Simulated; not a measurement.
# Foreign atoms in GaP: formation energies and levels

Foreign atoms in GaP (F4̄3m): Sb on a P site (Sb_P); S on a P site (S_P); Cl on a P site (Cl_P); Te on a P site (Te_P); Se on a P site (Se_P); O on a P site (O_P). All were run with r²SCAN. Each line is the lowest formation energy of one defect, its slope the charge, its dots the transition levels. Chemical potentials are those of the pure elements.

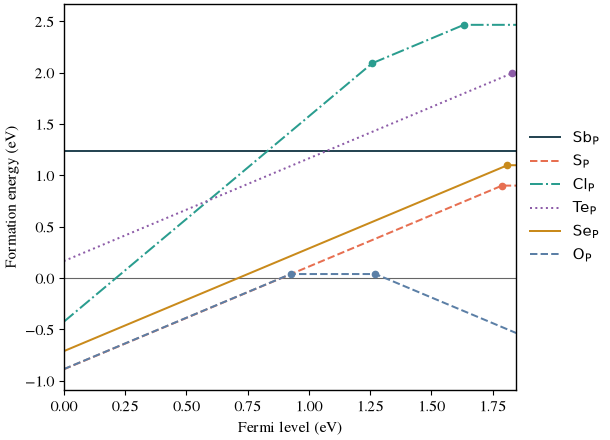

Te_P, Se_P, S_P and Cl_P are donors with their level in the gap; Te_P has the shallowest, 0.02 eV below the conduction edge. O_P can act either way, depending on the Fermi level.

```
defect  charge states  transition levels above the valence edge (eV)
  Sb_P        0 to −1                             none, 0 throughout
   S_P        +1 to 0                                   +1/0 at 1.79
  Cl_P        +2 to 0                 +2/+1 at 1.26 and +1/0 at 1.63
  Te_P        +1 to 0                                   +1/0 at 1.83
  Se_P        +1 to 0                                   +1/0 at 1.81
   O_P       +1 to −1                  +1/0 at 0.93 and 0/−1 at 1.27
```

Charged states carry finite-size corrections of up to 0.57 eV. Levels within about 0.2 eV of a band edge can't be told from shallow ones in a cell of 54 atoms. The gap is 1.85 eV in r²SCAN, as a rule still less than the measured one. Compounds of the foreign elements can set lower chemical potentials, which raises each defect's energy by an amount of its own and leaves its levels alone; so compare slopes and levels rather than heights.

Unless a measurement is named, the values are calculated.

Measured cost of this study's runs, whether or not they are used above, on shared hosts:

| run | level | formula | atoms | charge | k-mesh | cutoff | hardware | runs | wall time |
| --- | --- | --- | --- | --- | --- | --- | --- | --- | --- |
| relaxation of atoms | r2SCAN, spin-polarised | Ga27SbP26; Ga27P26Cl | 54 | -1 to +1 | 2×2×2 | 500 eV | 4 threads of Arm Neoverse V2 | 5 | 20 to 29 min each |
| relaxation of atoms | r2SCAN | Ga27SbP26; GaP; Ga27P26Cl | 2 to 54 | 0 to +2 | 2×2×2 to 6×6×6 | 500 eV | 4 threads of Arm Neoverse V2 | 5 | 1.9 s to 8.7 min each |
| SCF and fields at the nuclei, from a saved state | r2SCAN, spin-polarised | Ga27SbP26; Ga27P26Cl | 54 | -1 to +1 | 2×2×2 | 500 eV | 4 threads of Arm Neoverse V2 | 5 | 2.5 to 3.7 min each |
| SCF, from a saved state | r2SCAN | Ga27SbP26; Ga27P26Cl | 54 | 0 to +2 | 2×2×2 | 500 eV | 4 threads of Arm Neoverse V2 | 8 | 68 s to 2.2 min each |
| SCF and bands | r2SCAN | GaP | 2 | 0 | 6×6×6 | 500 eV | 4 threads of Arm Neoverse V2 | 2 | 3 to 3.2 s each |
| place-levels (post-processing) | r2SCAN | Ga27SbP26; Ga27P26Cl | 54 | 0 | – | – | 4 threads of Arm Neoverse V2 | 2 | 0.28 to 0.4 s each |
| relaxation of atoms | r2SCAN | Ga27P26S; GaP | 2 to 54 | -1 to +1 | 2×2×2 to 6×6×6 | 500 eV | 8 threads of Intel Xeon Platinum 8175M at 2.50GHz (Skylake/Cascade Lake) | 3 | 2.4 s to 5.3 min each |
| relaxation of atoms | r2SCAN, spin-polarised | Ga27P26S | 54 | -1 to 0 | 2×2×2 | 500 eV | 8 threads of Intel Xeon Platinum 8175M at 2.50GHz (Skylake/Cascade Lake) | 2 | 13 to 17 min each |
| SCF, from a saved state | r2SCAN | Ga27P26S | 54 | -1 to +1 | 2×2×2 | 500 eV | 8 threads of Intel Xeon Platinum 8175M at 2.50GHz (Skylake/Cascade Lake) | 2 | 49 to 53 s each |
| SCF, from a saved state | r2SCAN, spin-polarised | Ga27P26S | 54 | 0 | 2×2×2 | 500 eV | 8 threads of Intel Xeon Platinum 8175M at 2.50GHz (Skylake/Cascade Lake) | 3 | 3.4 to 4 min each |
| SCF and fields at the nuclei, from a saved state | r2SCAN, spin-polarised | Ga27P26S | 54 | -1 to 0 | 2×2×2 | 500 eV | 8 threads of Intel Xeon Platinum 8175M at 2.50GHz (Skylake/Cascade Lake) | 2 | 99 s to 1.7 min each |
| SCF and bands | r2SCAN | GaP | 2 | 0 | 6×6×6 | 500 eV | 8 threads of Intel Xeon Platinum 8175M at 2.50GHz (Skylake/Cascade Lake) | 1 | 3.5 s |
| place-levels (post-processing) | r2SCAN | Ga27P26S | 54 | 0 | – | – | 8 threads of Intel Xeon Platinum 8175M at 2.50GHz (Skylake/Cascade Lake) | 1 | 0.67 s |
| relaxation of atoms | r2SCAN | Ga27TeP26; GaP | 2 to 54 | -1 to +1 | 2×2×2 to 6×6×6 | 500 eV | 4 threads of Intel Xeon Platinum 8259CL at 2.50GHz (Skylake/Cascade Lake) | 3 | 2.8 s to 7.4 min each |
| relaxation of atoms | r2SCAN, spin-polarised | Ga27TeP26 | 54 | -1 to 0 | 2×2×2 | 500 eV | 4 threads of Intel Xeon Platinum 8259CL at 2.50GHz (Skylake/Cascade Lake) | 2 | 16 to 17 min each |
| SCF, from a saved state | r2SCAN | Ga27TeP26 | 54 | -1 to +1 | 2×2×2 | 500 eV | 4 threads of Intel Xeon Platinum 8259CL at 2.50GHz (Skylake/Cascade Lake) | 2 | 79 to 83 s each |
| SCF, from a saved state | r2SCAN, spin-polarised | Ga27TeP26 | 54 | 0 | 2×2×2 | 500 eV | 4 threads of Intel Xeon Platinum 8259CL at 2.50GHz (Skylake/Cascade Lake) | 3 | 5.5 to 5.9 min each |
| SCF and fields at the nuclei, from a saved state | r2SCAN, spin-polarised | Ga27TeP26 | 54 | -1 to 0 | 2×2×2 | 500 eV | 4 threads of Intel Xeon Platinum 8259CL at 2.50GHz (Skylake/Cascade Lake) | 2 | 2.7 min each |
| SCF and bands | r2SCAN | GaP | 2 | 0 | 6×6×6 | 500 eV | 4 threads of Intel Xeon Platinum 8259CL at 2.50GHz (Skylake/Cascade Lake) | 1 | 3.9 s |
| place-levels (post-processing) | r2SCAN | Ga27TeP26 | 54 | 0 | – | – | 4 threads of Intel Xeon Platinum 8259CL at 2.50GHz (Skylake/Cascade Lake) | 1 | 0.62 s |
| relaxation of atoms | r2SCAN | Ga27P26Se; GaP; Ga27P26O | 2 to 54 | -1 to +1 | 2×2×2 to 6×6×6 | 500 eV | 4 threads of Arm Neoverse V1 | 6 | 2.5 s to 25 min each |
| relaxation of atoms | r2SCAN, spin-polarised | Ga27P26Se; Ga27P26O | 54 | -1 to +1 | 2×2×2 | 500 eV | 4 threads of Arm Neoverse V1 | 5 | 23 to 45 min each |
| SCF, from a saved state | r2SCAN | Ga27P26Se; Ga27P26O | 54 | -1 to +1 | 2×2×2 | 500 eV | 4 threads of Arm Neoverse V1 | 4 | 1.8 to 1.9 min each |
| SCF, from a saved state | r2SCAN, spin-polarised | Ga27P26Se; Ga27P26O | 54 | 0 | 2×2×2 | 500 eV | 4 threads of Arm Neoverse V1 | 7 | 6.7 to 7.6 min each |
| SCF and fields at the nuclei, from a saved state | r2SCAN, spin-polarised | Ga27P26Se; Ga27P26O | 54 | -1 to +1 | 2×2×2 | 500 eV | 4 threads of Arm Neoverse V1 | 5 | 3.4 to 3.7 min each |
| SCF and bands | r2SCAN | GaP | 2 | 0 | 6×6×6 | 500 eV | 4 threads of Arm Neoverse V1 | 2 | 3.9 to 4.2 s each |
| place-levels (post-processing) | r2SCAN | Ga27P26Se; Ga27P26O | 54 | 0 | – | – | 4 threads of Arm Neoverse V1 | 2 | 0.47 to 0.63 s each |

Each time is that of one step. Some steps read the files of earlier runs, which need not all be listed here.
